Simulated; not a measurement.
## The complex V_N-Sr_Al in AlN (P6_3mc) at charge 0

Wanted: the geometry of V_N-Sr_Al at charge 0 in AlN (P6_3mc), and the states that it brings. We take a cell of 72 host atoms with 1 site emptied and Sr put on another atom's site.

Method: plane-wave PAW DFT, r2SCAN; relaxation and single points of a defect supercell.

### 1. Set-up

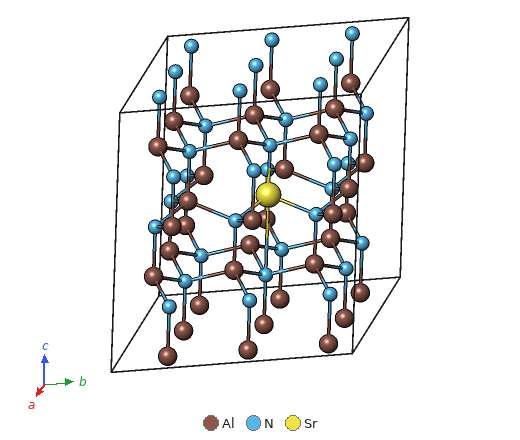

The cell as given, slightly off an axis (aluminium brown, nitrogen blue, strontium yellow).

The cell holds 71 atoms: 35 Al, 35 N and 1 Sr. Cell: a = 9.320 Å, b = 9.320 Å, c = 9.956 Å, α = 90.0°, β = 90.0°, γ = 120.0°. It derives from AlN (space group P6_3mc). Nearest the centre at fractional (0.667, 0.500, 0.470): Sr57 at 0.94 Å, Al33 at 2.37 Å, N63 at 2.37 Å, Al26 at 2.39 Å, N66 at 2.39 Å, N58 at 2.39 Å, Al34 at 2.39 Å, N59 at 2.92 Å.

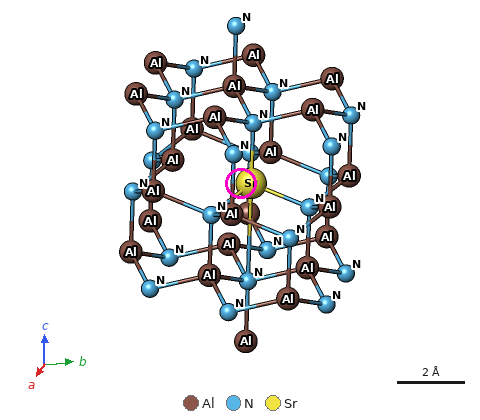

The atoms within 5 Å of the centre. A ring marks the centre wherever it is empty.

Structure file:

```xyz
71
Lattice="9.3196 0.0000 0.0000 -4.6598 8.0710 0.0000 0.0000 0.0000 9.9565" Properties=species:S:1:pos:R:3 pbc="T T T"
Al    1.5533    0.8968    2.4852
Al    0.0000    1.7936    4.9743
N     1.5533    0.8968    4.3848
N     0.0000    1.7936    1.8957
Al    1.5533    0.8968    7.4634
Al    0.0000    1.7936    9.9525
N     1.5533    0.8968    9.3631
N     0.0000    1.7936    6.8739
Al    0.0000    3.5871    2.4852
Al   -1.5533    4.4839    4.9743
N     0.0000    3.5871    4.3848
N    -1.5533    4.4839    1.8957
Al    0.0000    3.5871    7.4634
Al   -1.5533    4.4839    9.9525
N     0.0000    3.5871    9.3631
N    -1.5533    4.4839    6.8739
Al   -1.5533    6.2774    2.4852
Al   -3.1065    7.1742    4.9743
N    -1.5533    6.2774    4.3848
N    -3.1065    7.1742    1.8957
Al   -1.5533    6.2774    7.4634
Al   -3.1065    7.1742    9.9525
N    -1.5533    6.2774    9.3631
N    -3.1065    7.1742    6.8739
Al    4.6598    0.8968    2.4852
Al    3.1065    1.7936    4.9743
N     4.6598    0.8968    4.3848
N     3.1065    1.7936    1.8957
Al    4.6598    0.8968    7.4634
Al    3.1065    1.7936    9.9525
N     4.6598    0.8968    9.3631
N     3.1065    1.7936    6.8739
Al    3.1065    3.5871    2.4852
Al    1.5533    4.4839    4.9743
N     1.5533    4.4839    1.8957
Al    3.1065    3.5871    7.4634
Al    1.5533    4.4839    9.9525
N     3.1065    3.5871    9.3631
N     1.5533    4.4839    6.8739
Al    1.5533    6.2774    2.4852
Al    0.0000    7.1742    4.9743
N     1.5533    6.2774    4.3848
N     0.0000    7.1742    1.8957
Al    1.5533    6.2774    7.4634
Al    0.0000    7.1742    9.9525
N     1.5533    6.2774    9.3631
N     0.0000    7.1742    6.8739
Al    7.7663    0.8968    2.4852
Al    6.2130    1.7936    4.9743
N     7.7663    0.8968    4.3848
N     6.2130    1.7936    1.8957
Al    7.7663    0.8968    7.4634
Al    6.2130    1.7936    9.9525
N     7.7663    0.8968    9.3631
N     6.2130    1.7936    6.8739
Al    6.2130    3.5871    2.4852
Sr    4.6598    4.4839    4.9743
N     6.2130    3.5871    4.3848
N     4.6598    4.4839    1.8957
Al    6.2130    3.5871    7.4634
Al    4.6598    4.4839    9.9525
N     6.2130    3.5871    9.3631
N     4.6598    4.4839    6.8739
Al    4.6598    6.2774    2.4852
Al    3.1065    7.1742    4.9743
N     4.6598    6.2774    4.3848
N     3.1065    7.1742    1.8957
Al    4.6598    6.2774    7.4634
Al    3.1065    7.1742    9.9525
N     4.6598    6.2774    9.3631
N     3.1065    7.1742    6.8739
```

Screening for the image-charge correction: ε∞ = (4.49, 4.49, 4.72), ε0 = (8.15, 8.15, 9.65), computed on the host (DFPT, PBEsol, on the r2SCAN cell), and a cell off the functional's own equilibrium shifts the ionic part.

The cell's shortest repeat is 9.3 Å.

Spin is on, and the cell's moment is fixed at 2 μB.

### 2. Relaxing the atoms, r2SCAN

Each atom starts 0.05 Å or so off its site in a random direction: a symmetric start keeps its symmetry, and would miss off-centre moves and Jahn–Teller distortions. Forces are taken at one point at (¼, ¼, ¼). The moment is locked at 2 μB to get this spin state; other moments, where tried, are runs of their own.

The input, q0_M2.relax/input.yaml:

```yaml
crystal:
  lattice:
    - [9.31956554, 9.0e-08, 0.0]
    - [-4.65978284, 8.07098046, 0.0]
    - [0.0, 0.0, 9.95647772]
  atoms:
    - { symbol: Al, position: [0.22222222, 0.11111111, 0.24960167] }
    - { symbol: Al, position: [0.11111111, 0.22222222, 0.49960167] }
    - { symbol: "N", position: [0.22222222, 0.11111111, 0.44039833] }
    - { symbol: "N", position: [0.11111111, 0.22222222, 0.19039833] }
    - { symbol: Al, position: [0.22222222, 0.11111111, 0.74960167] }
    - { symbol: Al, position: [0.11111111, 0.22222222, 0.99960167] }
    - { symbol: "N", position: [0.22222222, 0.11111111, 0.94039833] }
    - { symbol: "N", position: [0.11111111, 0.22222222, 0.69039833] }
    - { symbol: Al, position: [0.22222222, 0.44444444, 0.24960167] }
    - { symbol: Al, position: [0.11111111, 0.55555556, 0.49960167] }
    - { symbol: "N", position: [0.22222222, 0.44444444, 0.44039833] }
    - { symbol: "N", position: [0.11111111, 0.55555556, 0.19039833] }
    - { symbol: Al, position: [0.22222222, 0.44444444, 0.74960167] }
    - { symbol: Al, position: [0.11111111, 0.55555556, 0.99960167] }
    - { symbol: "N", position: [0.22222222, 0.44444444, 0.94039833] }
    - { symbol: "N", position: [0.11111111, 0.55555556, 0.69039833] }
    - { symbol: Al, position: [0.22222222, 0.77777778, 0.24960167] }
    - { symbol: Al, position: [0.11111111, 0.88888889, 0.49960167] }
    - { symbol: "N", position: [0.22222222, 0.77777778, 0.44039833] }
    - { symbol: "N", position: [0.11111111, 0.88888889, 0.19039833] }
    - { symbol: Al, position: [0.22222222, 0.77777778, 0.74960167] }
    - { symbol: Al, position: [0.11111111, 0.88888889, 0.99960167] }
    - { symbol: "N", position: [0.22222222, 0.77777778, 0.94039833] }
    - { symbol: "N", position: [0.11111111, 0.88888889, 0.69039833] }
    - { symbol: Al, position: [0.55555556, 0.11111111, 0.24960167] }
    - { symbol: Al, position: [0.44444444, 0.22222222, 0.49960167] }
    - { symbol: "N", position: [0.55555556, 0.11111111, 0.44039833] }
    - { symbol: "N", position: [0.44444444, 0.22222222, 0.19039833] }
    - { symbol: Al, position: [0.55555556, 0.11111111, 0.74960167] }
    - { symbol: Al, position: [0.44444444, 0.22222222, 0.99960167] }
    - { symbol: "N", position: [0.55555556, 0.11111111, 0.94039833] }
    - { symbol: "N", position: [0.44444444, 0.22222222, 0.69039833] }
    - { symbol: Al, position: [0.55555556, 0.44444444, 0.24960167] }
    - { symbol: Al, position: [0.44444444, 0.55555556, 0.49960167] }
    - { symbol: "N", position: [0.44444444, 0.55555556, 0.19039833] }
    - { symbol: Al, position: [0.55555556, 0.44444444, 0.74960167] }
    - { symbol: Al, position: [0.44444444, 0.55555556, 0.99960167] }
    - { symbol: "N", position: [0.55555556, 0.44444444, 0.94039833] }
    - { symbol: "N", position: [0.44444444, 0.55555556, 0.69039833] }
    - { symbol: Al, position: [0.55555556, 0.77777778, 0.24960167] }
    - { symbol: Al, position: [0.44444444, 0.88888889, 0.49960167] }
    - { symbol: "N", position: [0.55555556, 0.77777778, 0.44039833] }
    - { symbol: "N", position: [0.44444444, 0.88888889, 0.19039833] }
    - { symbol: Al, position: [0.55555556, 0.77777778, 0.74960167] }
    - { symbol: Al, position: [0.44444444, 0.88888889, 0.99960167] }
    - { symbol: "N", position: [0.55555556, 0.77777778, 0.94039833] }
    - { symbol: "N", position: [0.44444444, 0.88888889, 0.69039833] }
    - { symbol: Al, position: [0.88888889, 0.11111111, 0.24960167] }
    - { symbol: Al, position: [0.77777778, 0.22222222, 0.49960167] }
    - { symbol: "N", position: [0.88888889, 0.11111111, 0.44039833] }
    - { symbol: "N", position: [0.77777778, 0.22222222, 0.19039833] }
    - { symbol: Al, position: [0.88888889, 0.11111111, 0.74960167] }
    - { symbol: Al, position: [0.77777778, 0.22222222, 0.99960167] }
    - { symbol: "N", position: [0.88888889, 0.11111111, 0.94039833] }
    - { symbol: "N", position: [0.77777778, 0.22222222, 0.69039833] }
    - { symbol: Al, position: [0.88888889, 0.44444444, 0.24960167] }
    - { symbol: Sr, position: [0.77777778, 0.55555556, 0.49960167] }
    - { symbol: "N", position: [0.88888889, 0.44444444, 0.44039833] }
    - { symbol: "N", position: [0.77777778, 0.55555556, 0.19039833] }
    - { symbol: Al, position: [0.88888889, 0.44444444, 0.74960167] }
    - { symbol: Al, position: [0.77777778, 0.55555556, 0.99960167] }
    - { symbol: "N", position: [0.88888889, 0.44444444, 0.94039833] }
    - { symbol: "N", position: [0.77777778, 0.55555556, 0.69039833] }
    - { symbol: Al, position: [0.88888889, 0.77777778, 0.24960167] }
    - { symbol: Al, position: [0.77777778, 0.88888889, 0.49960167] }
    - { symbol: "N", position: [0.88888889, 0.77777778, 0.44039833] }
    - { symbol: "N", position: [0.77777778, 0.88888889, 0.19039833] }
    - { symbol: Al, position: [0.88888889, 0.77777778, 0.74960167] }
    - { symbol: Al, position: [0.77777778, 0.88888889, 0.99960167] }
    - { symbol: "N", position: [0.88888889, 0.77777778, 0.94039833] }
    - { symbol: "N", position: [0.77777778, 0.88888889, 0.69039833] }
  host:
    repeats: [3, 3, 2]
    atoms:
      - { symbol: Al, position: [0.66666667, 0.33333333, 0.49920333] }
      - { symbol: Al, position: [0.33333333, 0.66666667, 0.99920333] }
      - { symbol: "N", position: [0.66666667, 0.33333333, 0.88079667] }
      - { symbol: "N", position: [0.33333333, 0.66666667, 0.38079667] }
basis:
  ecutwfc: 500
  xc_grid: 2
hamiltonian:
  xc: r2scan
  pseudopotentials: { kind: paw, paw: { folder: soft_1 } }
kpoints:
  mp_grid: { grid: [1, 1, 1], shift: [0.25, 0.25, 0.25] }
magnetization:
  spin_polarized: true
  initial_magnetization: 2
  spin_locking: { lock_magnetization: hard }
scf:
  occupations: { method: fixed }
  max_iter: 60
output:
  forces: true
  charged_corrections:
    epsilon: [4.49, 4.49, 4.72]
    static_epsilon: [8.15, 8.15, 9.65]
    defect_position: [0.666667, 0.5, 0.47]
relax:
  f_tol: 0.02
  max_steps: 80
  random_displacement: { amplitude: 0.05, seed: 8854 }
checkpoint:
  write: "../q0_M2.relax.run"
  compress: false
  write_wavefunctions: true
  write_every: 100000
```

The run is started by

```
dft run input.yaml --threads 4 --pin off --max-ram 15073MiB --backend cpu --events-out ev --progress --plain --runs-dir out
```

Numbers of over 12 decimals in the logs are rounded to 6 here.

Log:

```text
[... repeated set-up lines and file paths are left out, and long positions are rounded to six places ...]
Warning: This run holds its total moment fixed (magnetization.spin_locking.lock_magnetization: hard) and mixes its density by anderson or broyden (scf.mixing.algorithm, typed or taken by auto). [...]
Engine: dft, aarch64-unknown-linux-gnu
Pseudopotentials: kind: paw
Pseudopotential: Al, paw, valence charge 3, recommended cutoff 500 eV (meta_gga), soft_1/Al.paw
Pseudopotential: N, paw, valence charge 5, recommended cutoff 500 eV (meta_gga), soft_1/N.paw
Pseudopotential: Sr, paw, valence charge 10, recommended cutoff 500 eV (meta_gga), soft_1/Sr.paw
Functional definition: r2SCAN
  parameter k0 = 0.174
  parameter k1 = 0.065
  parameter a1 = 4.9479
  exchange = r2scan_x(k0 = k0, k1 = k1, a1 = a1)
  correlation = r2scan_c
Crystal: 71 atoms, lattice volume = 748.907 Å³
Basis set: ecut = 500 eV, 18913 PW (Γ), exchange–correlation on 144×144×150 points (8 copies of the dense FFT grid, shifted against one another)
Bands: 217, of which v1, the nominal top of the filled ones, is band 145 counted from 1 (144 counted from 0)
Symmetry: 1 space group operations
k-points: 1
Non-local potential: Al, projectors of the file, l = 0: 2, l = 1: 2, l = 2: 1
Non-local potential: N, projectors of the file, l = 0: 2, l = 1: 2, l = 2: 1
Non-local potential: Sr, projectors of the file, l = 0: 3, l = 1: 2, l = 2: 2
PAW form: soft (Blöchl's): semilocal exchange-correlation on the pseudo side does not see the compensation charge
PAW frozen core: Al, regenerated for the run's functional (the file was generated under x = pbe(κ = 0.804, μ = 0.219515), c = pbe(β = 0.066725))
PAW frozen core: N, regenerated for the run's functional (the file was generated under x = pbe(κ = 0.804, μ = 0.219515), c = pbe(β = 0.066725))
PAW frozen core: Sr, regenerated for the run's functional (the file was generated under x = pbe(κ = 0.804, μ = 0.219515), c = pbe(β = 0.066725))
PAW one-centre angular grid: Al, 302 points (default); XC on 160 Gauss nodes
PAW one-centre angular grid: N, 302 points (default); XC on 160 Gauss nodes
PAW one-centre angular grid: Sr, 302 points (default); XC on 160 Gauss nodes
Initial density: superposition of atomic densities (chi_scale 0.1, normalization cell, long waves kept (reshape's long-wave potential 0.39 eV rms))
Starting moments: Σ|m| = 2 μB on 71 of 71 sites
Initial wavefunctions: pseudopotential atomic-orbital guess
Functional: x = r2scan, c = r2scan; τ floored in thin density (d = 2e-4 eV/Å³)
SCF iter   1: F=—  HF=-36080.508407 eV  |F-HF|=—  |Δ(HF+E_count)|=         —  Δρ=6.69e-2 (↑6.64e-2 ↓6.69e-2)  dr2=1.81e2  dr2_τ=4.88e0  dr2_m=1.84e-1  M=2.000 μB ∫|m|=2.010 μB  β_m=1.20  ethr=3.10e-3  ⟨swp⟩=6.0  Hψ=1708  notcnv=0  defer=138
preconditioner: auto → Resta (q_TF=auto, 2.329 Å⁻¹)  ε∞=3.3  [insulator: Δε(μ)=0.186 eV  Ē_g=14.916 eV  n_scr=156 (ndim 8)  ℏωp=22.8 eV  f_vac=0.000  ε∞_Penn≈3.3]
spin=Collinear: Resta preconditioning applied to the charge; magnetization (m = ρ↑ − ρ↓) channel mixes plain (no charge-response kernel on spin).
SCF iter   2: F=—  HF=-36045.396107 eV  |F-HF|=—  |Δ(HF+E_count)|=    3.51e1  Δρ=3.52e-2 (↑3.51e-2 ↓3.52e-2)  dr2=5.45e1  dr2_τ=3.55e-1  dr2_m=7.61e-3  M=2.000 μB ∫|m|=2.136 μB  β_m=1.20  ethr=3.10e-3  ⟨swp⟩=4.0  Hψ=762  notcnv=0  defer=140  κ⁻¹=1.0e0(r=1)
SCF iter   3: F=—  HF=-36038.188856 eV  |F-HF|=—  |Δ(HF+E_count)|=    7.21e0  Δρ=1.75e-2 (↑1.75e-2 ↓1.75e-2)  dr2=6.54e0  dr2_τ=7.23e-2  dr2_m=7.47e-3  M=2.000 μB ∫|m|=2.144 μB  β_m=1.20  ethr=3.10e-3  ⟨swp⟩=3.5  Hψ=761  notcnv=0  defer=139  κ⁻¹=6.7e-2(r=2)
SCF iter   4: F=—  HF=-36038.615837 eV  |F-HF|=—  |Δ(HF+E_count)|=   4.27e-1  Δρ=1.16e-2 (↑1.15e-2 ↓1.16e-2)  dr2=2.23e0  dr2_τ=2.96e-2  dr2_m=2.12e-3  M=2.000 μB ∫|m|=2.133 μB  β_m=1.20  ethr=2.25e-3  ⟨swp⟩=2.5  Hψ=462  notcnv=0  defer=139  κ⁻¹=8.5e-3(r=3)
[...]
relax step   8: F+E_penalty+E_count = -36046.40954423 eV  Δ(F+E_penalty+E_count) = +1.510e-3 eV  max|allowed force component| = 1.018e-1 eV/Å  Δτ_max = 0.0255 Å  (10 SCF iters, rejected (line search))
relax step   9: F+E_penalty+E_count = -36046.41168120 eV  Δ(F+E_penalty+E_count) = -6.272e-4 eV  max|allowed force component| = 1.093e-2 eV/Å  Δτ_max = 0.0081 Å  (9 SCF iters, accepted)
NSCF: frozen V_eff on 1 k-points
[...]
SCF 10 converged in 2 iterations: F = -36046.411681 eV  dr2 = 2.91e-8
NSCF: frozen V_eff on 1 k-points
[...]
SCF converged after 2 iterations
Stability not checked: this state was not tested for a lower state beside it, because the mixer in use, unlike msr1, does not test its closes by its own steps (another_mixer; see scf.mixing.algorithm and scf.lower_state_search)
Magnetization: 2.0000 μB (146.0000 up, 144.0000 down)
Absolute magnetization: 2.1174 μB (∫|ρ↑−ρ↓|, with the PAW one-centre terms)
Spin contamination: 0.0076 ħ² per cell (⟨S²⟩ above its minimum at these occupations)
Per-site moments (μB) at R_I (Å): [(-9.613286693724075e-5, 0.776244), (-9.518142716856968e-5, 0.775894), (0.043215, 0.751546), [... 68 left out ...]
Free energy (F): -36046.411681 eV
Harris-Foulkes:  -36046.411681 eV  (|F-HF|=1.22e-8)
Internal energy: -36046.411681 eV  (E = F + TS)
E sigma→0 (E₀):  -36046.411681 eV
Fermi energy:    10.241271 (↑ 10.369694, ↓ 7.507007) eV
--- Per-component energies (eV) ---
  E_band       = 362.984452
  E_kinetic    = 5779.773440
  E_local      = -8051.699503  (includes V_loc(G=0)·N_el)
  E_nonlocal   = 1764.116992
  E_hartree    = 2928.080098
  E_xc         = -3542.986932
  E_vxc        = -4307.456885  (∫ρ·V_xc dr)
  E_paw        = -23888.807890  (= ΣΔE_a)
  E_vpaw       = -907.499965  (= ΣTr[D̂ρ^β])
  E_aug_tail   = 0.000286  (compensation charges beyond the density's cutoff)
  E_vtau       = 229.589913  (kinetic-family band-sum trace: ∫τ·v_τ [+ j·A + Jᵃ·Aᵃ] dr)
  E_ewald      = -11031.603584
  E_core_change = -3.284588  (= ΣΔE_core)
  E_smearing   = -0.000000  (= −TS)
  E_closure    = 0.000000  (closes the sum)
  Σ components = -36046.411681   (vs F -36046.411681, Δ=0.00e0)
--- Forces (eV/Å), atoms counted from 1 ---
  atom   1  Al     0.00113245    -0.00105934     0.00066029
  atom   2  Al     0.00299591     0.00133410    -0.00114920
  [... 23 atoms left out ...]
  atom  26  Al    -0.00058578    -0.00133983     0.00084055
  [... 6 atoms left out ...]
  atom  33  Al     0.00035152     0.00731191    -0.01075394
  atom  34  Al    -0.00348246     0.00028538    -0.00337548
  [... 1 atom left out ...]
  atom  36  Al     0.00024616    -0.00051339     0.00150635
  [... 20 atoms left out ...]
  atom  57  Sr     0.00602414    -0.00691713     0.00419109
  atom  58  N      0.00095312    -0.00101449    -0.00129473
  atom  59  N      0.00042791    -0.00258314     0.00244131
  [... 3 atoms left out ...]
  atom  63  N     -0.00339889     0.00024012    -0.00186333
  atom  64  Al    -0.00134061    -0.00360627     0.00148767
  [... 1 atom left out ...]
  atom  66  N     -0.00227239     0.00458834    -0.00230755
  [... 5 atoms left out ...]
  max |Σ_I F_I| component: 1.08e-2 eV/Å
--- Band table (eV) ---
  k-point 0 ↑: bands = ["-25.7245", "-8.6898", "-8.5162", "-8.4703", [... 209 left out ...] "17.8988", "17.9690", "18.0362", "18.1066"]
  k-point 0 ↓: bands = ["-25.5904", "-8.6638", "-8.4750", "-8.4070", [... 209 left out ...] "17.9533", "17.9972", "18.0839", "18.1779"]
--- Relaxed structure (9 steps of the walk, 6 accepted, 0 SCFs on fresh bases) ---
  F+E_penalty+E_count = -36046.41168120 eV   max|allowed force component| = 1.093e-2 eV/Å
  atoms:
    - { symbol: Al, position: [0.223252, 0.112716, 0.250035] }
    - { symbol: Al, position: [0.109501, 0.220686, 0.498446] }
    [... 23 atoms left out ...]
    - { symbol: Al, position: [0.428437, 0.205266, 0.515543] }
    [... 6 atoms left out ...]
    - { symbol: Al, position: [0.553448, 0.451330, 0.215264] }
    - { symbol: Al, position: [0.431667, 0.555327, 0.503993] }
    [... 1 atom left out ...]
    - { symbol: Al, position: [0.552401, 0.441196, 0.757255] }
    [... 20 atoms left out ...]
    - { symbol: Sr, position: [0.732318, 0.530925, 0.477283] }
    - { symbol: N, position: [0.904874, 0.430457, 0.428653] }
    - { symbol: N, position: [0.783790, 0.558932, 0.187569] }
    [... 3 atoms left out ...]
    - { symbol: N, position: [0.774255, 0.552725, 0.717614] }
    - { symbol: Al, position: [0.894194, 0.786005, 0.245087] }
    [... 1 atom left out ...]
    - { symbol: N, position: [0.903984, 0.807368, 0.429598] }
    [... 5 atoms left out ...]
```

It took 4.9 min on 4 threads of Arm Neoverse V2, shared host; peak memory 2.7 GiB.

The steps of the relaxation:

| step | energy less that of the first step (eV) | largest force component (eV/Å) |
| --- | --- | --- |
| 1 | 0.0000 | 11.4478 |
| 2 | -5.0574 | 4.0115 |
| 3 | -7.5013 | 0.6102 |
| 4 | -7.2111 | 1.0399 |
| 5 | -7.6585 | 0.2396 |
| 6 | -7.6391 | 0.2989 |
| 7 | -7.6647 | 0.0665 |
| 8 | -7.6631 | 0.1018 |
| 9 | -7.6653 | 0.0109 |

Relaxation steps 4, 6, 8 were tried and not accepted.

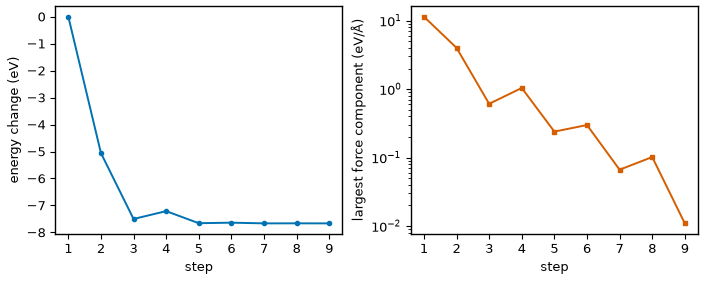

Energy and largest force along the relaxation.

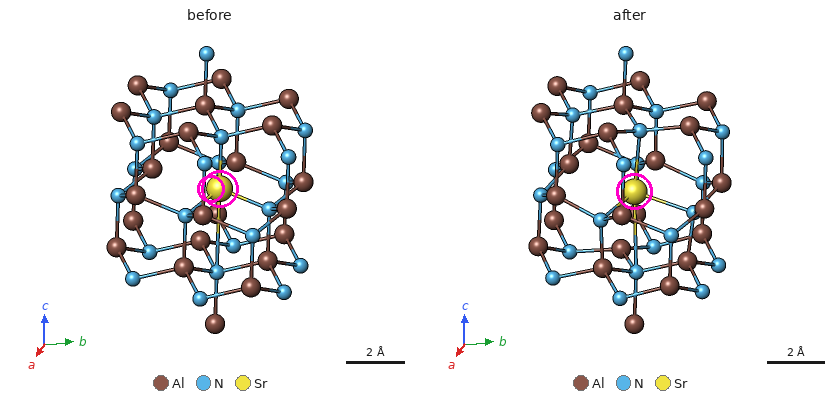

Before and after: the atoms that start within 5 Å of the centre. Sr57, which moves most, is ringed if it is among them. A ring with no atom in it marks the empty centre.

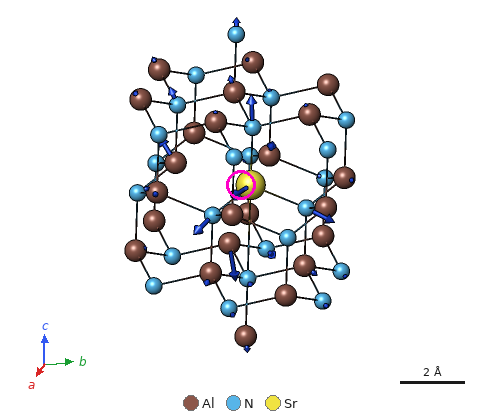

Displacements in the relaxation from the typed sites near the centre, exaggerated, the mean shift taken out; the longest in the cell stands for 0.42 Å. A ring marks the centre wherever it is empty.

The atoms that moved most (Å, from the sites as typed, ahead of the random displacement, the mean shift of all atoms taken out):

| atom | dx | dy | dz | length |
| --- | --- | --- | --- | --- |
| Sr57 | -0.304 | -0.200 | -0.215 | 0.422 |
| Al33 | -0.047 | 0.055 | -0.334 | 0.342 |
| N63 | -0.015 | -0.024 | 0.279 | 0.280 |
| N58 | 0.219 | -0.114 | -0.109 | 0.270 |
| N66 | 0.008 | 0.238 | -0.100 | 0.258 |
| Al26 | -0.065 | -0.138 | 0.166 | 0.226 |
| N32 | -0.003 | -0.059 | 0.126 | 0.139 |
| Al34 | -0.113 | -0.003 | 0.051 | 0.124 |

The largest force component ends at 0.0109 eV/Å, within the tolerance of 0.02 eV/Å. The energy fell by 7.67 eV, counted from the randomly displaced start.

Neighbours of the ideal centre at the end:

| atom | distance (Å) |
| --- | --- |
| Sr57 | 0.535 |
| Al34 | 2.511 |
| Al26 | 2.565 |
| N63 | 2.614 |
| N66 | 2.631 |
| N58 | 2.638 |
| Al33 | 2.697 |
| N59 | 2.967 |
| Al36 | 3.005 |

[end of part 1 of 2]

[Logs are printed without paths, hosts, clocks, repeated set-up lines and the standing remarks that a program may print on its own settings, such as how far it seeks lower states.]

[Hosts, paths, dates, database ids (printed as entryN), source tags and the programs' standing remarks are cut or masked in the printed files.]

[A defect's name tells the site on which it was built; relaxed atoms can leave that site.]

[For some hosts the program warned that the k-mesh of the response run may be too coarse for force constants and the static dielectric constant; such warnings are not shown here.]
